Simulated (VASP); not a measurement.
# LaC₂: geometry relaxation (part 1 of 3)

The run: geometry relaxation of LaC₂ (I4/mmm, 3 atoms in the cell). Method and program: Kohn-Sham DFT of a periodic cell, LDA, VASP PAW LDA potentials, recommended, no spin polarisation (VASP 6.6.1).

The structure derives from an entry of the Crystallography Open Database.

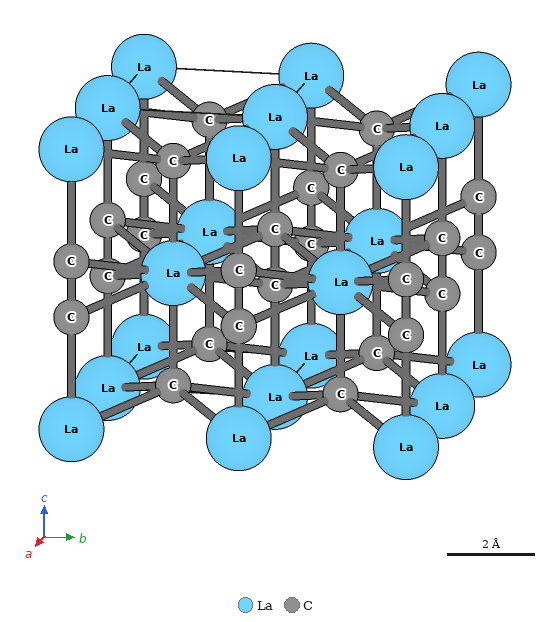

Fig. 1: The input geometry (ball-and-stick view of the cell 2 times as large as that of the calculation, set on its symmetry axes, repeated 2 × 2 × 1, seen slightly off an axis). Near neighbours in the crystal (not all of them lie inside the picture): La has 10 C at 2.66 to 2.86 Å; C has 1 C at 1.32 Å and 5 La at 2.66 to 2.86 Å.

Results in brief

```csv
quantity,value
outcome,converged
space group (tolerance 0.01 Å),I4/mmm (139)
electrons treated,19
free energy,−26.1149 eV
Fermi energy,7.004 eV
gap on the k-point mesh,none (metallic)
pressure,−8.18 GPa
final volume,51.53 Å³
largest force (length of the vector) at the end,0.001 eV/Å
final cell,"a = 4.319 Å, b = 4.319 Å, c = 4.319 Å, α = 125.47°, β = 125.47°, γ = 80.77°"
hardware,"1 thread of Intel Xeon @ 2.50GHz (Skylake/Cascade Lake), 64 GiB of memory available, shared host"
wall time,1.8 min
peak memory,0.17 GiB
```

Remarks

The cell is under a tension of 8.2 GPa at this level, so it is not at its equilibrium volume.

INCAR
```
SYSTEM = LaC2
  PREC = Accurate
  ENCUT = 350
  EDIFF = 1E-7
  ISMEAR = 0
  SIGMA = 0.1
  LREAL = .FALSE.
  LASPH = .TRUE.
  NELM = 80
  ALGO = Normal
  ISIF = 4
  LWAVE = .FALSE.
  LCHARG = .FALSE.
  GGA = CA
  IBRION = 2
  NSW = 80
  EDIFFG = -0.002
```

KPOINTS
```
Automatic mesh
0
G
  8 8 8
  0 0 0
```

POSCAR
```
LaC2                                    
1.0
   -1.9688295202      1.9688295202      3.3231649853
    1.9688295202     -1.9688295202      3.3231649853
    1.9688295202      1.9688295202     -3.3231649853
  La              C             
     1     2
Direct
     0.0000000000000000    0.0000000000000000    0.0000000000000000
     0.4004026091930131    0.4004026091930131    0.0000000000000000
     0.5995973908069868    0.5995973908069868    1.0000000000000000
```

Command:
```bash
cat potpaw_LDA.64/La/POTCAR potpaw_LDA.64/C/POTCAR > POTCAR
mpirun -np 1 vasp_std > vasp.out
```

OSZICAR
```
N       E                     dE             d eps       ncg     rms          rms(c)
DAV:   1     0.147154826524E+03    0.14715E+03   -0.55291E+03  1542   0.140E+03
DAV:   2     0.350854453813E+00   -0.14680E+03   -0.14470E+03  2246   0.270E+02
DAV:   3    -0.262204286636E+02   -0.26571E+02   -0.25812E+02  2572   0.118E+02
DAV:   4    -0.283789066902E+02   -0.21585E+01   -0.21509E+01  2478   0.347E+01
DAV:   5    -0.285384865434E+02   -0.15958E+00   -0.15943E+00  2526   0.895E+00    0.782E+00
DAV:   6    -0.261753926880E+02    0.23631E+01   -0.97965E+00  2373   0.208E+01    0.348E+00
DAV:   7    -0.261024470334E+02    0.72946E-01   -0.89264E-01  2375   0.703E+00    0.192E+00
DAV:   8    -0.260820784596E+02    0.20369E-01   -0.16690E-01  2745   0.449E+00    0.392E-01
DAV:   9    -0.260788307964E+02    0.32477E-02   -0.25614E-02  2672   0.144E+00    0.119E-01
DAV:  10    -0.260787255941E+02    0.10520E-03   -0.21228E-03  2504   0.410E-01    0.337E-02
DAV:  11    -0.260787368773E+02   -0.11283E-04   -0.11335E-04  2416   0.878E-02    0.196E-02
DAV:  12    -0.260787400744E+02   -0.31971E-05   -0.21530E-05  2660   0.446E-02    0.440E-03
DAV:  13    -0.260787399686E+02    0.10579E-06   -0.29222E-06  2668   0.156E-02    0.142E-03
DAV:  14    -0.260787399807E+02   -0.12071E-07   -0.18074E-07  1639   0.372E-03
   1 F= -.26078740E+02 E0= -.26076662E+02  d E =-.260787E+02
       N       E                     dE             d eps       ncg     rms          rms(c)
DAV:   1    -0.251305874784E+02    0.94815E+00   -0.62749E+01  1534   0.107E+02    0.482E+00
DAV:   2    -0.249009376440E+02    0.22965E+00   -0.38954E+00  2458   0.285E+01    0.270E+00
DAV:   3    -0.247631392584E+02    0.13780E+00   -0.21967E+00  2171   0.129E+01    0.127E+00
DAV:   4    -0.247071415753E+02    0.55998E-01   -0.40334E-01  2470   0.610E+00    0.458E-01
DAV:   5    -0.247040117446E+02    0.31298E-02   -0.51540E-02  2575   0.189E+00    0.121E-01
DAV:   6    -0.247039123763E+02    0.99368E-04   -0.19467E-03  2572   0.464E-01    0.751E-02
DAV:   7    -0.247038597435E+02    0.52633E-04   -0.52021E-04  2542   0.273E-01    0.155E-02
DAV:   8    -0.247038560694E+02    0.36741E-05   -0.29042E-05  2225   0.653E-02    0.621E-03
DAV:   9    -0.247038559522E+02    0.11726E-06   -0.41386E-06  2861   0.227E-02    0.101E-03
DAV:  10    -0.247038559486E+02    0.35566E-08   -0.22852E-07  1610   0.443E-03
   2 F= -.24703856E+02 E0= -.24700607E+02  d E =0.137488E+01
       N       E                     dE             d eps       ncg     rms          rms(c)
DAV:   1    -0.264970807507E+02   -0.17932E+01   -0.46077E+01  1534   0.891E+01    0.357E+00
DAV:   2    -0.262178353045E+02    0.27925E+00   -0.24602E+00  2422   0.209E+01    0.221E+00
DAV:   3    -0.261289385733E+02    0.88897E-01   -0.79501E-01  2270   0.775E+00    0.100E+00
DAV:   4    -0.261231817381E+02    0.57568E-02   -0.26223E-01  2516   0.440E+00    0.690E-01
DAV:   5    -0.261141053690E+02    0.90764E-02   -0.27483E-02  2374   0.180E+00    0.150E-01
DAV:   6    -0.261141558892E+02   -0.50520E-04   -0.81607E-03  2569   0.768E-01    0.919E-02
DAV:   7    -0.261140799850E+02    0.75904E-04   -0.37262E-04  2335   0.161E-01    0.361E-02
DAV:   8    -0.261140588752E+02    0.21110E-04   -0.12225E-04  2582   0.101E-01    0.103E-02
DAV:   9    -0.261140574970E+02    0.13782E-05   -0.78573E-06  2420   0.237E-02    0.375E-03
DAV:  10    -0.261140572445E+02    0.25244E-06   -0.31139E-06  2571   0.136E-02    0.683E-04
DAV:  11    -0.261140572412E+02    0.33381E-08   -0.25561E-07  1827   0.469E-03
   3 F= -.26114057E+02 E0= -.26111743E+02  d E =-.353173E-01
       N       E                     dE             d eps       ncg     rms          rms(c)
DAV:   1    -0.261140676840E+02   -0.10439E-04   -0.82648E-04  1609   0.385E-01    0.142E-02
DAV:   2    -0.261140645859E+02    0.30982E-05   -0.42475E-05  2453   0.929E-02    0.874E-03
DAV:   3    -0.261140630542E+02    0.15317E-05   -0.16617E-05  2261   0.360E-02    0.371E-03
DAV:   4    -0.261140627221E+02    0.33209E-06   -0.44119E-06  2493   0.194E-02    0.232E-03
DAV:   5    -0.261140626481E+02    0.74006E-07   -0.27957E-07  1686   0.636E-03
   4 F= -.26114063E+02 E0= -.26111743E+02  d E =-.353227E-01
       N       E                     dE             d eps       ncg     rms          rms(c)
DAV:   1    -0.261174720225E+02   -0.34093E-02   -0.18788E-01  2054   0.778E+00    0.215E-01
DAV:   2    -0.261156452807E+02    0.18267E-02   -0.57665E-03  2360   0.896E-01    0.111E-01
DAV:   3    -0.261149249832E+02    0.72030E-03   -0.24294E-03  2577   0.572E-01    0.278E-02
DAV:   4    -0.261149230557E+02    0.19275E-05   -0.75230E-05  2315   0.889E-02    0.155E-02
DAV:   5    -0.261149210206E+02    0.20351E-05   -0.81076E-06  2231   0.263E-02    0.272E-03
DAV:   6    -0.261149209535E+02    0.67173E-07   -0.10328E-06  2555   0.122E-02    0.964E-04
DAV:   7    -0.261149209534E+02    0.64347E-10   -0.60392E-08  1392   0.312E-03
   5 F= -.26114921E+02 E0= -.26112625E+02  d E =-.858305E-03
       N       E                     dE             d eps       ncg     rms          rms(c)
DAV:   1    -0.261149210872E+02   -0.13371E-06   -0.74361E-06  2331   0.482E-02    0.141E-03
DAV:   2    -0.261149209986E+02    0.88585E-07   -0.16124E-07  1424   0.543E-03
   6 F= -.26114921E+02 E0= -.26112626E+02  d E =-.858350E-03
       N       E                     dE             d eps       ncg     rms          rms(c)
DAV:   1    -0.261149195030E+02    0.15841E-05   -0.16544E-04  1629   0.196E-01    0.690E-03
DAV:   2    -0.261149186834E+02    0.81965E-06   -0.99546E-06  2501   0.449E-02    0.417E-03
DAV:   3    -0.261149182668E+02    0.41661E-06   -0.34275E-06  2269   0.174E-02    0.169E-03
DAV:   4    -0.261149182060E+02    0.60792E-07   -0.83112E-07  2407   0.899E-03
   7 F= -.26114918E+02 E0= -.26112620E+02  d E =0.279260E-05
       N       E                     dE             d eps       ncg     rms          rms(c)
DAV:   1    -0.261149219261E+02   -0.36593E-05   -0.11376E-04  1624   0.162E-01    0.563E-03
DAV:   2    -0.261149213733E+02    0.55282E-06   -0.68878E-06  2492   0.389E-02    0.340E-03
DAV:   3    -0.261149210892E+02    0.28409E-06   -0.24565E-06  2242   0.148E-02    0.140E-03
DAV:   4    -0.261149210402E+02    0.49054E-07   -0.58639E-07  2256   0.767E-03
   8 F= -.26114921E+02 E0= -.26112625E+02  d E =-.415719E-07
```

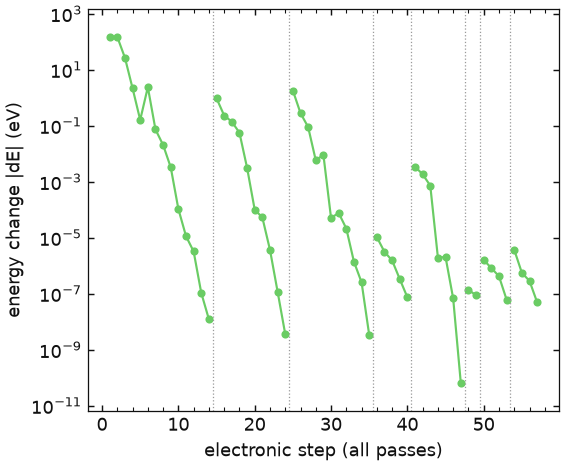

Fig. 2: Convergence of the self-consistent field: energy change |dE| against the electronic step. Each stretch between dotted lines is the SCF of one geometry step of a relaxation. The 8 ionic steps take 2 to 14 electronic steps each. The density is held fixed in the first few steps, and dE rises again when its update begins.

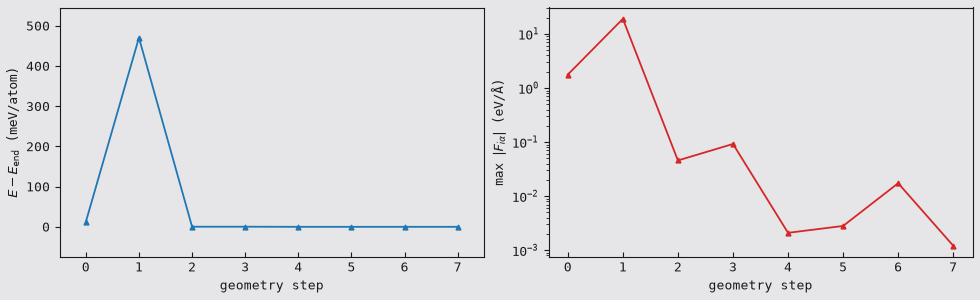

Fig. 3: Progress of the relaxation, step by step (steps are counted from 0).

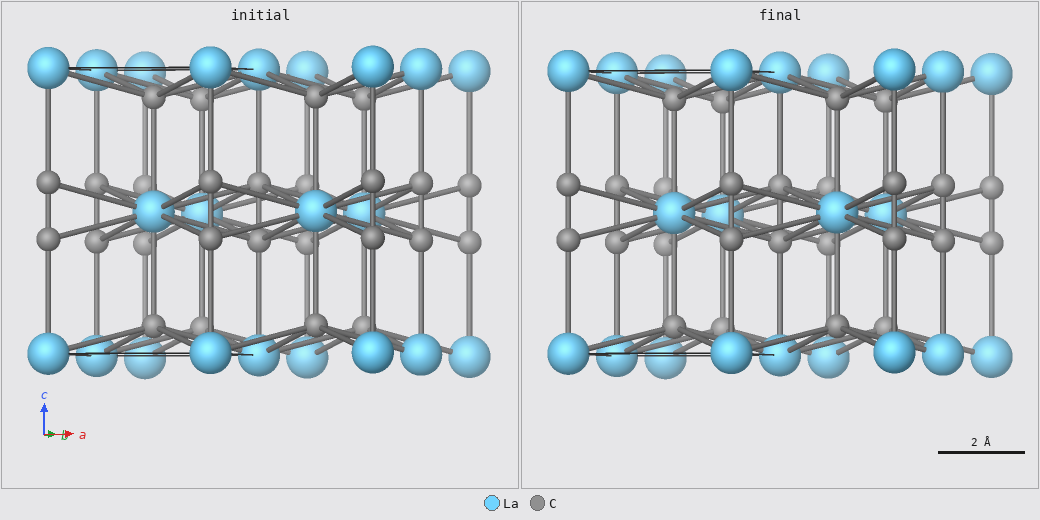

Fig. 4: Before (left) and after (right) the relaxation, at one scale (ball-and-stick view of the cell 2 times as large as that of the calculation, set on its symmetry axes, repeated 2 × 2 × 1, seen at an oblique angle). The energy falls by 12.1 meV per atom in 7 geometry steps. The largest force component goes from 1.8 to 0.0012 eV/Å. The largest moves relative to the cell, 0.010 Å, are those of C2 and C3. La stays in place. The drawn cell changes at constant volume: a = b 3.938 → 3.958 Å (+0.5 %), c 6.646 → 6.580 Å (−1.0 %). Distances before and after: C2–C3 1.324 → 1.290 Å, La1–C2 2.661 → 2.645 Å. The space group stays I4/mmm (No. 139). (Atoms are counted from 1 in the order of the input.)

Parts of OUTCAR
```
SYSTEM = LaC2
   PREC = Accurate
   ENCUT = 350
   EDIFF = 1E-7
   ISMEAR = 0
   LREAL = .FALSE.
   LASPH = .TRUE.
   NELM = 80
   ISIF = 4
   GGA = CA
   IBRION = 2
   NSW = 80
   EDIFFG = -0.002

 ion  position               nearest neighbor table
   1  0.000  0.000  0.000-   2 2.66   3 2.66   3 2.86   2 2.86   3 2.86   3 2.86   3 2.86   2 2.86
                             2 2.86   2 2.86
   2  0.400  0.400  0.000-   3 1.32   1 2.66   1 2.86   1 2.86   1 2.86   1 2.86
   3  0.600  0.600  0.000-   2 1.32   1 2.66   1 2.86   1 2.86   1 2.86   1 2.86

  LATTYP: Found a body centered tetragonal cell.
 ALAT       =     3.9376590404
 C/A-ratio  =     1.6878886421

  Lattice vectors:

 A1 = (  -1.9688295202,   1.9688295202,   3.3231649853)
 A2 = (   1.9688295202,  -1.9688295202,   3.3231649853)
 A3 = (   1.9688295202,   1.9688295202,  -3.3231649853)

Analysis of symmetry for initial positions (statically):
=====================================================================
 Subroutine PRICEL returns:
 Original cell was already a primitive cell.

 Routine SETGRP: Setting up the symmetry group for a
 body centered tetragonal supercell.

 Subroutine GETGRP returns: Found 16 space group operations
 (whereof 16 operations were pure point group operations)
 out of a pool of 16 trial point group operations.

The static configuration has the point symmetry D_4h.

Analysis of symmetry for dynamics (positions and initial velocities):
=====================================================================
 Subroutine PRICEL returns:
 Original cell was already a primitive cell.

 Routine SETGRP: Setting up the symmetry group for a
 body centered tetragonal supercell.

 Subroutine GETGRP returns: Found 16 space group operations
 (whereof 16 operations were pure point group operations)
 out of a pool of 16 trial point group operations.

The dynamic configuration has the point symmetry D_4h.

 Subroutine INISYM returns: Found 16 space group operations
 (whereof 16 operations are pure point group operations),
 and found     1 'primitive' translations

----------------------------------------------------------------------------------------

                                     Primitive cell

  volume of cell :      51.5262

  direct lattice vectors                    reciprocal lattice vectors
    -1.968829520  1.968829520  3.323164985     0.000000000  0.253957996  0.150458976
     1.968829520 -1.968829520  3.323164985     0.253957996  0.000000000  0.150458976
     1.968829520  1.968829520 -3.323164985     0.253957996  0.253957996  0.000000000

  length of vectors
     4.335435950  4.335435950  4.335435950     0.295182261  0.295182261  0.359150843

  position of ions in fractional coordinates (direct lattice)
     0.000000000  0.000000000  0.000000000
     0.400402609  0.400402609  0.000000000
     0.599597391  0.599597391  0.000000000

  ion indices of the primitive-cell ions
   primitive index   ion index
                 1           1
                 2           2
                 3           3

----------------------------------------------------------------------------------------

 KPOINTS: Automatic mesh

Automatic generation of k-mesh.
 Grid dimensions read from file:
 generate k-points for:    8    8    8

 Generating k-lattice:

  Cartesian coordinates                     Fractional coordinates (reciprocal lattice)
     0.000000000  0.031744750  0.018807372     0.125000000  0.000000000  0.000000000
     0.031744750  0.000000000  0.018807372     0.000000000  0.125000000  0.000000000
     0.031744750  0.031744750  0.000000000     0.000000000  0.000000000  0.125000000

  Length of vectors
     0.036897783  0.036897783  0.044893855

  Shift w.r.t. Gamma in fractional coordinates (k-lattice)
     0.000000000  0.000000000  0.000000000

 Subroutine IBZKPT returns following result:
 ===========================================

 Found     59 irreducible k-points:
```
